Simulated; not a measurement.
# SiH3 (doublet): trial inputs and their diagnosis at distance H1–H2 along a hydrogen transfer = 1.110 Å

2 inputs are run for SiH3 (doublet) as typed; the log has to tell whether the result can be used and what must change.

The runs use an electronic-structure code, Gaussian basis; the settings change from run to run.

6 further runs of the same task are left out: 5 that didn't finish, 1 set aside as unsound or not needed.

### Step 1. The geometry

The geometry derives from fragments relaxed apart (PBE0/def2-TZVP) and kept rigid, so it is no stationary point. A hydrogen atom is moved between rigid fragments.

4 atoms, charge 0, spin multiplicity 2.

Atoms are counted from 1 here; the program's logs count them from 0.

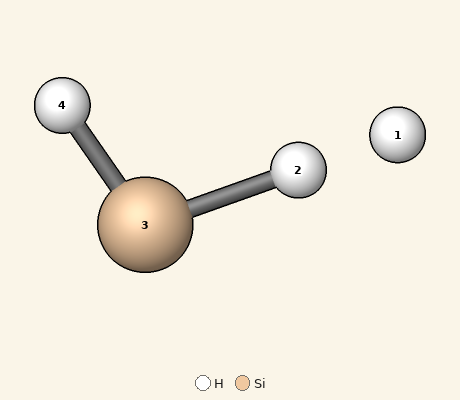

The geometry (hydrogen white, silicon light orange); atoms are numbered from 1 in the order of the file.

### Step 2. Input 1

The input, in.yaml:

```yaml
crystal:
  periodic: [false, false, false]
  atoms:
    - {symbol: H, position_ang: [-2.689814, 0.047936, 0.000000]}
    - {symbol: H, position_ang: [-1.579814, 0.047936, 0.000000]}
    - {symbol: Si, position_ang: [0.134186, 0.047936, 0.000000]}
    - {symbol: H, position_ang: [0.530621, -1.431577, 0.000000]}
basis:
  gaussian: {orbitals: def2-mTZVP, fitting: {mean_field: def2-universal-jkfit}, point_charges: [{charge: 1.00, position_ang: [4.623, 0.079, -0.486]}]}
magnetization: {spin_polarized: false, initial_magnetization: 1}
correlation: {method: sc_nevpt2, electrons: valence, active_space: {window: {electrons: 1, orbitals: 2}, states: [{multiplicity: 2, weights: [1, 1, 1]}]}}
```

Started as:

```console
$ dft run in.yaml --threads 1 --pin off --events-out ev --progress --plain --max-ram 2393MiB
```

Standard output:

```text
Functional definition: HF
  name "HF"
  cite "Fock, Z. Phys. 61, 126 (1930) doi:10.1007/BF01340294"
  parent pbe
  exchange = exact_x
  correlation = 0
182 factors; integrals over basis functions are off by at most 7.3e-1 eV
mean field evaluation 1: about -7903.8786 eV, gradient 8.9e0 eV
mean field evaluation 2: about -7904.4239 eV, gradient 2.2e0 eV
mean field evaluation 4: about -7904.4686 eV, gradient 1.4e-1 eV
mean field evaluation 8: about -7904.4233 eV, gradient 1.9e0 eV
mean field evaluation 16: about -7904.4577 eV, gradient 1.1e0 eV
mean field -7904.70616412 eV, -290.4925935291 hartree, gradient 1.4e-6 eV, S^2 0.750000; 5 other end points of the search recorded, 0 dependent functions left out
reference -7904.70616412 eV, -290.4925935291 hartree; 9, 8 occupied and 22, 23 virtual orbitals, 182 factors
Error: 3 states are sought, and the space of determinants holds 2 states of this symmetry and spin
```

It took 0.15 s on 1 thread of Arm Neoverse V2, shared host.

What is wrong: The run stopped with an error. It says: «3 states are sought, and the space of determinants holds 2 states of this symmetry and spin». Cure: ask for fewer states or enlarge the space.

### Step 3. Input 2

The input, in.yaml:

```yaml
crystal:
  periodic: [false, false, false]
  atoms:
    - {symbol: H, position_ang: [-5.082942, 0.090585, 0.000000]}
    - {symbol: H, position_ang: [-2.985375, 0.090585, 0.000000]}
    - {symbol: Si, position_ang: [0.253571, 0.090585, 0.000000]}
    - {symbol: H, position_ang: [1.002715, -2.705251, 0.000000]}
basis:
  gaussian: {orbitals: 6-31G}
magnetization: {spin_polarized: false, initial_magnetization: 1}
correlation: {method: fic_mrcisd_q, electrons: valence, active_space: {window: {electrons: 3, orbitals: 4}, states: [{multiplicity: 2, weights: [1, 0.5, 1]}, {multiplicity: 4, weights: [1]}], root: 0}}
```

Launched as before.

Standard output:

```text
Functional definition: HF
  name "HF"
  cite "Fock, Z. Phys. 61, 126 (1930) doi:10.1007/BF01340294"
  parent pbe
  exchange = exact_x
  correlation = 0
374 factors; integrals over basis functions are off by at most 7.5e-8 eV
mean field evaluation 1: about -7891.9088 eV, gradient 1.5e1 eV
mean field evaluation 2: about -7891.9092 eV, gradient 1.5e1 eV
mean field evaluation 4: about -7894.5758 eV, gradient 1.1e1 eV
mean field evaluation 8: about -7896.0620 eV, gradient 1.1e-1 eV
mean field evaluation 16: about -7896.0634 eV, gradient 1.2e-1 eV
mean field evaluation 32: about -7891.2589 eV, gradient 3.2e0 eV
mean field evaluation 64: about -7895.7522 eV, gradient 4.1e0 eV
mean field evaluation 96: about -7896.0623 eV, gradient 2.2e-5 eV
mean field evaluation 128: about -7896.1485 eV, gradient 4.5e-1 eV
mean field evaluation 160: about -7896.0678 eV, gradient 1.9e-3 eV
mean field evaluation 192: about -7896.0623 eV, gradient 2.2e-2 eV
mean field evaluation 224: about -7895.9407 eV, gradient 2.9e-6 eV
mean field -7896.15530617 eV, -290.1783552955 hartree, gradient 8.9e-6 eV, S^2 0.750000; 16 other end points of the search recorded, 0 dependent functions left out
reference -7896.15530617 eV, -290.1783552955 hartree; 9, 8 occupied and 10, 11 virtual orbitals, 374 factors
state -7897.94230963 eV, -290.2440264612 hartree
state -7897.89117865 eV, -290.2421474324 hartree
state -7897.55472056 eV, -290.2297828256 hartree
contracted CI cycle   1: correlation 0.00000000 eV, 0.0000000000 hartree, residual 7.20e0 eV
contracted CI cycle   2: correlation -2.91189894 eV, -0.1070103124 hartree, residual 3.71e0 eV
contracted CI cycle   3: correlation -3.30226715 eV, -0.1213560795 hartree, residual 8.19e-1 eV
contracted CI cycle   4: correlation -3.32669054 eV, -0.1222536224 hartree, residual 2.14e-1 eV
contracted CI cycle   5: correlation -3.32850305 eV, -0.1223202310 hartree, residual 1.16e-1 eV
contracted CI cycle   6: correlation -3.32928901 eV, -0.1223491145 hartree, residual 8.56e-2 eV
contracted CI cycle   7: correlation -3.32995543 eV, -0.1223736048 hartree, residual 9.46e-2 eV
contracted CI cycle   8: correlation -3.33034544 eV, -0.1223879376 hartree, residual 4.86e-2 eV
contracted CI cycle   9: correlation -3.33042399 eV, -0.1223908242 hartree, residual 1.76e-2 eV
contracted CI cycle  10: correlation -3.33043331 eV, -0.1223911667 hartree, residual 7.68e-3 eV
contracted CI cycle  11: correlation -3.33043535 eV, -0.1223912416 hartree, residual 3.03e-3 eV
contracted CI cycle  12: correlation -3.33043567 eV, -0.1223912533 hartree, residual 1.53e-3 eV
contracted CI cycle  13: correlation -3.33043575 eV, -0.1223912562 hartree, residual 7.41e-4 eV
contracted CI cycle  14: correlation -3.33043577 eV, -0.1223912572 hartree, residual 4.94e-4 eV
contracted CI cycle  15: correlation -3.33043578 eV, -0.1223912575 hartree, residual 2.43e-4 eV
state -7897.94230963 eV, -290.2440264612 hartree; corrected -7902.42465730 eV, -290.4087496998 hartree
contracted CI cycle   1: correlation 0.00000000 eV, 0.0000000000 hartree, residual 7.19e0 eV
contracted CI cycle   2: correlation -2.93495616 eV, -0.1078576493 hartree, residual 3.76e0 eV
contracted CI cycle   3: correlation -3.34975943 eV, -0.1231013886 hartree, residual 8.73e-1 eV
contracted CI cycle   4: correlation -3.37508495 eV, -0.1240320842 hartree, residual 1.94e-1 eV
contracted CI cycle   5: correlation -3.37614621 eV, -0.1240710849 hartree, residual 7.27e-2 eV
contracted CI cycle   6: correlation -3.37632794 eV, -0.1240777632 hartree, residual 2.54e-2 eV
contracted CI cycle   7: correlation -3.37636047 eV, -0.1240789587 hartree, residual 1.59e-2 eV
contracted CI cycle   8: correlation -3.37637713 eV, -0.1240795710 hartree, residual 1.37e-2 eV
contracted CI cycle   9: correlation -3.37638717 eV, -0.1240799400 hartree, residual 7.68e-3 eV
contracted CI cycle  10: correlation -3.37638921 eV, -0.1240800149 hartree, residual 3.94e-3 eV
contracted CI cycle  11: correlation -3.37638997 eV, -0.1240800427 hartree, residual 2.53e-3 eV
contracted CI cycle  12: correlation -3.37639032 eV, -0.1240800558 hartree, residual 1.65e-3 eV
contracted CI cycle  13: correlation -3.37639042 eV, -0.1240800593 hartree, residual 7.56e-4 eV
contracted CI cycle  14: correlation -3.37639044 eV, -0.1240800602 hartree, residual 5.12e-4 eV
contracted CI cycle  15: correlation -3.37639046 eV, -0.1240800608 hartree, residual 4.30e-4 eV
contracted CI cycle  16: correlation -3.37639047 eV, -0.1240800610 hartree, residual 2.33e-4 eV
state -7897.89117865 eV, -290.2421474324 hartree; corrected -7902.41116375 eV, -290.4082538210 hartree
contracted CI cycle   1: correlation 0.00000000 eV, 0.0000000000 hartree, residual 7.11e0 eV
contracted CI cycle   2: correlation -2.87620628 eV, -0.1056986314 hartree, residual 3.75e0 eV
contracted CI cycle   3: correlation -3.26882206 eV, -0.1201269948 hartree, residual 8.76e-1 eV
contracted CI cycle   4: correlation -3.29367124 eV, -0.1210401856 hartree, residual 3.33e-1 eV
contracted CI cycle   5: correlation -3.29675505 eV, -0.1211535134 hartree, residual 1.08e-1 eV
contracted CI cycle   6: correlation -3.29756709 eV, -0.1211833555 hartree, residual 6.57e-2 eV
contracted CI cycle   7: correlation -3.29808734 eV, -0.1212024741 hartree, residual 7.74e-2 eV
contracted CI cycle   8: correlation -3.29843470 eV, -0.1212152395 hartree, residual 4.44e-2 eV
contracted CI cycle   9: correlation -3.29850603 eV, -0.1212178608 hartree, residual 1.63e-2 eV
contracted CI cycle  10: correlation -3.29851487 eV, -0.1212181857 hartree, residual 7.76e-3 eV
contracted CI cycle  11: correlation -3.29851717 eV, -0.1212182702 hartree, residual 3.41e-3 eV
contracted CI cycle  12: correlation -3.29851780 eV, -0.1212182934 hartree, residual 2.43e-3 eV
contracted CI cycle  13: correlation -3.29851813 eV, -0.1212183056 hartree, residual 1.90e-3 eV
contracted CI cycle  14: correlation -3.29851834 eV, -0.1212183131 hartree, residual 1.25e-3 eV
contracted CI cycle  15: correlation -3.29851840 eV, -0.1212183152 hartree, residual 5.88e-4 eV
contracted CI cycle  16: correlation -3.29851841 eV, -0.1212183158 hartree, residual 3.27e-4 eV
state -7897.55472056 eV, -290.2297828256 hartree; corrected -7901.98781775 eV, -290.3926961427 hartree
state -7897.62642604 eV, -290.2324179534 hartree
contracted CI cycle   1: correlation 0.00000000 eV, 0.0000000000 hartree, residual 7.11e0 eV
contracted CI cycle   2: correlation -2.88348671 eV, -0.1059661822 hartree, residual 3.74e0 eV
contracted CI cycle   3: correlation -3.27241030 eV, -0.1202588604 hartree, residual 7.97e-1 eV
contracted CI cycle   4: correlation -3.29621270 eV, -0.1211335826 hartree, residual 2.05e-1 eV
contracted CI cycle   5: correlation -3.29785577 eV, -0.1211939640 hartree, residual 1.07e-1 eV
contracted CI cycle   6: correlation -3.29847281 eV, -0.1212166400 hartree, residual 7.32e-2 eV
contracted CI cycle   7: correlation -3.29895748 eV, -0.1212344512 hartree, residual 8.23e-2 eV
contracted CI cycle   8: correlation -3.29926115 eV, -0.1212456110 hartree, residual 4.38e-2 eV
contracted CI cycle   9: correlation -3.29932519 eV, -0.1212479646 hartree, residual 1.45e-2 eV
contracted CI cycle  10: correlation -3.29933284 eV, -0.1212482455 hartree, residual 6.97e-3 eV
contracted CI cycle  11: correlation -3.29933443 eV, -0.1212483040 hartree, residual 2.83e-3 eV
contracted CI cycle  12: correlation -3.29933478 eV, -0.1212483168 hartree, residual 1.56e-3 eV
contracted CI cycle  13: correlation -3.29933491 eV, -0.1212483218 hartree, residual 1.14e-3 eV
contracted CI cycle  14: correlation -3.29933500 eV, -0.1212483249 hartree, residual 7.75e-4 eV
contracted CI cycle  15: correlation -3.29933502 eV, -0.1212483258 hartree, residual 3.76e-4 eV
state -7897.62642604 eV, -290.2324179534 hartree; corrected -7902.06149103 eV, -290.3954035857 hartree
Total energy: -7902.42465730 eV, -290.4087496998 hartree
```

Run time: 0.84 s. Hardware: 1 thread of Arm Neoverse V2, shared host.

Diagnosis: The run converged, which proves nothing about the input. The coordinates are scaled by the bohr-ångström factor. The shortest distance is 2.10 Å, against 1.11 Å in the geometry of step 1. Its energy belongs to another geometry. Cure: restore the coordinates in ångström.

### Step 4. How the runs ended

```csv
input,level,ended,cause,time
1,"NEVPT2(1,2)/def2-mTZVP",stopped by an error,"3 states are sought, and the space of determinants holds 2 states of this symmetry and spin",0.15 s
2,"MRCISD+Q(3,4)/6-31G",converged,the coordinates are scaled by the bohr-ångström factor,0.84 s
```

1 stopped by an error, 1 converged. The input that converges on a wrong geometry or spin is the dangerous one: no error points at it, so geometry and ⟨S²⟩ have to be checked.
